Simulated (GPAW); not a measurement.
## How the form of the self-energy moves the gap of TiO2 (Anatase)

Wanted: the gap of TiO2 (Anatase) under several approximations, with cost.

Main program and level: GPAW 26.7.0; LDA and many-body steps on it, plane waves.

**Experimental background.**

- Gap 3.45 eV: optical bandgap, film annealed at 520 °C; spectroscopic ellipsometry; film (polycrystalline sol-gel film on Si(100), annealed 3 h at 520 °C) (“Photocatalytic Performance of Sol-Gel Prepared TiO2 Thin Films Annealed at Various Temperatures”, 2023, pmc:10419699).

- Gap 3.261 eV: indirect optical gap from reflection cut-off wavelength, 143 nm particles (bulk-like); UV-VIS-NIR reflection spectroscopy; 300 K; powder (commercial powder, mean particle diameter 143 nm, hand pressed) (“Part I: determination of a structure/property transformation mechanism responsible for changes in the point of zero change of anatase titania with decreasing particle size”, 2024, pmc:11477903).

- Gap 3.98 eV: direct quasiparticle gap around Gamma; experiment quoted from earlier work; bulk crystal (anatase, value from earlier experiment) (quoted in “Giant exciton Mott density in anatase TiO2”, 2020, arxiv:2007.10051).

- Gap 3.17 eV: gap from valence band edge and flat band potential; valence-band XPS and Mott-Schottky plots; film (“Enhancement of Titania Photoanode Performance by Sandwiching Copper between Two Titania Layers”, 2020, pmc:7579609).

- Gap 3.87 eV: direct optical gap from Tauc plot; UV-vis absorption, Tauc plot; film (thin TiO2 layer grown by atomic layer deposition) (“Development of 2-in-1 Sensors for the Safety Assessment of Lithium-Ion Batteries via Early Detection of Vapors Produced by Electrolyte Solvents”, 2023, pmc:10251352).

This is a selection; 13 further reports are not listed.

Report form: the programs' logs are mostly left out.

**1. Starting point**

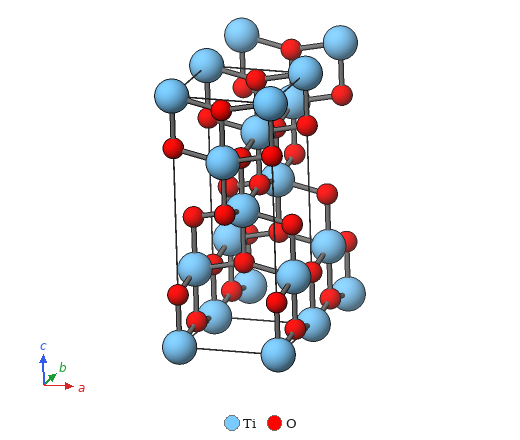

Start, viewed slightly off an axis; titanium blue, oxygen red. 1×2×1 cells are drawn. This picture shows the conventional cell, with its axes. Some periodic images of atoms are drawn too.

Coordinates:

```xyz
6
Lattice="-1.8921 1.8921 4.7573 1.8921 -1.8921 4.7573 1.8921 1.8921 -4.7573" Properties=species:S:1:pos:R:3 pbc="T T T"
Ti    0.0000    0.0000    0.0000
Ti    0.0000    1.8921    2.3786
O     0.0000    0.0000    1.9800
O     0.0000    1.8921    4.3586
O     0.0000    1.8921    0.3987
O     0.0000    0.0000    7.5346
```

The cell and positions come from the Crystallography Open Database and are kept as given unless a step says otherwise.

**2. Empty states on the mesh, 6×6×6 mesh, 91 bands**

This step: GPAW 26.7.0; DFT, LDA, plane waves, PAW.

The sums over transitions need many empty states on a uniform mesh; this step solves for them.

run.py

```python
import json
import numpy as np
from gpaw.mpi import world
from gpaw import GPAW

calc = GPAW('gs.gpw').fixed_density(kpts={'size': (6, 6, 6), 'gamma': True},
    nbands=106,
    convergence={'bands': 91},
    txt='nscf.txt')
calc.write('full.gpw', mode='all')
res = {}
kpts = calc.get_ibz_k_points()
res['kpts'] = kpts
res['eigenvalues'] = [calc.get_eigenvalues(kpt=k) for k in range(len(kpts))]
res['n_electrons'] = calc.get_number_of_electrons()

if world.rank == 0:
    with open('result.json', 'w') as f:
        json.dump(res, f, default=lambda x: x.tolist())
```

Launch:

```sh
mpirun -n 4 gpaw python run.py
```

It took 32 s on 4 MPI ranks of Intel Xeon Platinum 8488C (Sapphire Rapids), shared host; peak memory 1.2 GiB; 2.1 min of CPU time.

This step gave:

| Item | Value |
| --- | --- |
| gap | 2.069 eV |
| k of the valence top | 0.5, 0.5, 0 |
| k of the conduction bottom | 0, 0, 0 |
| least direct gap | 2.388 eV |
| k points computed | 30 |
| lowest point of the top converged band, above the valence top | 48.74 eV |

On this mesh the gap is 2.069 eV.

**3. G0W0, Godby-Needs plasmon pole**

G0W0 replaces the xc potential by the self-energy, built once from these orbitals. Only a window of levels is corrected, while the sums run over the empty bands that the input names.

This step: G0W0 with a vertex from the rALDA kernel on LDA, plane waves, PAW.

run.py

```python
import json
import numpy as np
from gpaw.mpi import world
from gpaw.response.g0w0 import G0W0

gw = G0W0('full.gpw',
    filename='gw',
    kpts=[0, 14, 26],
    bands=(22, 26),
    ecut=65,
    nbands=81,
    integrate_gamma='WS',
    ppa=True,
    xc='rALDA',
    fxc_mode=None,
    fxc_modes=['GWP', 'GWS', 'GWG'],
    do_GW_too=True)
gw.calculate()
res = {mode: {k: v for k, v in r.items() if k != 'sigma_eskwn'}
       for mode, r in gw.all_results.items()}

if world.rank == 0:
    with open('result.json', 'w') as f:
        json.dump(res, f, default=lambda x: x.tolist())
```

Launch:

```sh
mpirun -n 4 gpaw python run.py
```

Elapsed: 14 min, on 4 MPI ranks; peak memory 4.6 GiB; 57 min of CPU time.

This step gave:

```
gap with the vertex in the polarisability    : 3.710 eV
gap with the vertex in the self-energy       : 4.328 eV
gap with the vertex in both                  : 4.041 eV
G0W0 gap on the points computed              : 4.011 eV
least direct G0W0 gap on the computed points : 4.331 eV
Z at the valence top                         : 0.7580
Z at the conduction bottom                   : 0.7769
starting gap on the mesh                     : 2.069 eV
k of the valence top                         : 0.5, 0.5, 0
k of the conduction bottom                   : 0, 0, 0
```

The gap on the mesh goes from 2.07 eV to 4.01 eV, a correction of +1.94 eV.

**4. G0W0 with rALDA vertex**

Edit run.py of step 3 so:

```diff
@@ -9,4 +9,4 @@
     bands=(22, 26),
-    ecut=65,
-    nbands=81,
+    ecut=39,
+    nbands=37,
     integrate_gamma='WS',
@@ -14,5 +14,3 @@
     xc='rALDA',
-    fxc_mode=None,
-    fxc_modes=['GWP', 'GWS', 'GWG'],
-    do_GW_too=True)
+    fxc_mode='GWG')
 gw.calculate()
```

Launch:

```sh
mpirun -n 4 gpaw python run.py
```

Wall time 3.2 min (4 MPI ranks); peak memory 4.1 GiB.

Numbers from this step:

| Property | Result |
| --- | --- |
| quasiparticle gap on the points computed | 4.568 eV |
| least direct quasiparticle gap on the computed points | 4.918 eV |
| Z at the valence top | 0.7296 |
| Z at the conduction bottom | 0.7463 |
| starting gap on the mesh | 2.069 eV |
| k of the valence top | 0.5, 0.5, 0 |
| k of the conduction bottom | 0, 0, 0 |

Against G0W0 in GPAW (6×6×6 mesh, 81 bands, screening to 65 eV, Godby-Needs plasmon pole), the gap moves by +0.557 eV.

**5. Side by side**

Times are wall times on 4 MPI ranks of Intel Xeon Platinum 8488C (Sapphire Rapids), shared host, good to a factor of about two.

```tsv
run	mesh	bands	screening cutoff (eV)	DFT gap (eV)	gap on the mesh (eV)	direct (eV)	time
G0W0, Godby-Needs plasmon pole	6×6×6	81	65	2.069	4.011	4.331	14 min
G0W0 with rALDA vertex	6×6×6	37	39	2.069	4.568	4.918	3.2 min
```

**6. Outcome**

| Quantity | Value |
| --- | --- |
| G0W0, Godby-Needs plasmon pole | 4.011 eV |
| G0W0 with rALDA vertex | 4.568 eV |
| known limits | not at the basis limit |

**Reading.** G0W0 with rALDA vertex: +0.557 eV against G0W0, Godby-Needs plasmon pole, at other bands or cutoff, so not like for like. With the rALDA kernel as a vertex the gap is 3.71 eV (in the polarisability), 4.33 eV (in the self-energy) and 4.04 eV (in both), against 4.01 eV without. Against experiment, by G0W0, Godby-Needs plasmon pole: the gap of 4.01 eV lies +0.56 eV from the measured 3.45 eV (optical, 2023); the gap of 4.01 eV lies +0.75 eV from the measured 3.261 eV (indirect, 300 K, 2024); the direct gap of 4.33 eV lies +0.35 eV from the measured 3.98 eV (electronic, quoted 2020); the gap of 4.01 eV lies +0.84 eV from the measured 3.17 eV (kind not stated, 2020); the direct gap of 4.33 eV lies +0.46 eV from the measured 3.87 eV (direct, 2023). An exciton line or allowed optical edge lies below the quasiparticle gap by the binding energy; a forbidden edge can push the onset above it. These are gaps on the mesh, at modest bands and cutoff. The calculation has static nuclei and no excitons; a measured gap holds zero-point and thermal motion, which mostly lowers it. Bands and cutoff are finite, so the gap is not at the basis limit. The miss can reach some tenths of an eV and take either sign; the mesh is an error of its own. These stock PAW sets were not made for GW. In the G0W0 runs levels were corrected at 3 k points alone, so a gap called «on the mesh» is the least over those, and an edge elsewhere would be missed. Mesh or cutoff lie under what a gap needs, so these runs test behaviour and cost; their gaps are not to be quoted.

[Paths, hosts, dates, memory and timing lines, banners, echoed tables and standing remarks are left out of the program output.]

[Logs are printed without paths, hosts, clocks, repeated set-up lines and the standing remarks that a program may print on its own settings, such as how far it seeks lower states.]

[Runs of the session that timed out or met a known fault of the program may be left out.]

[Hosts, paths, dates, database ids (printed as entryN), source tags and the programs' standing remarks are cut or masked in the printed files.]
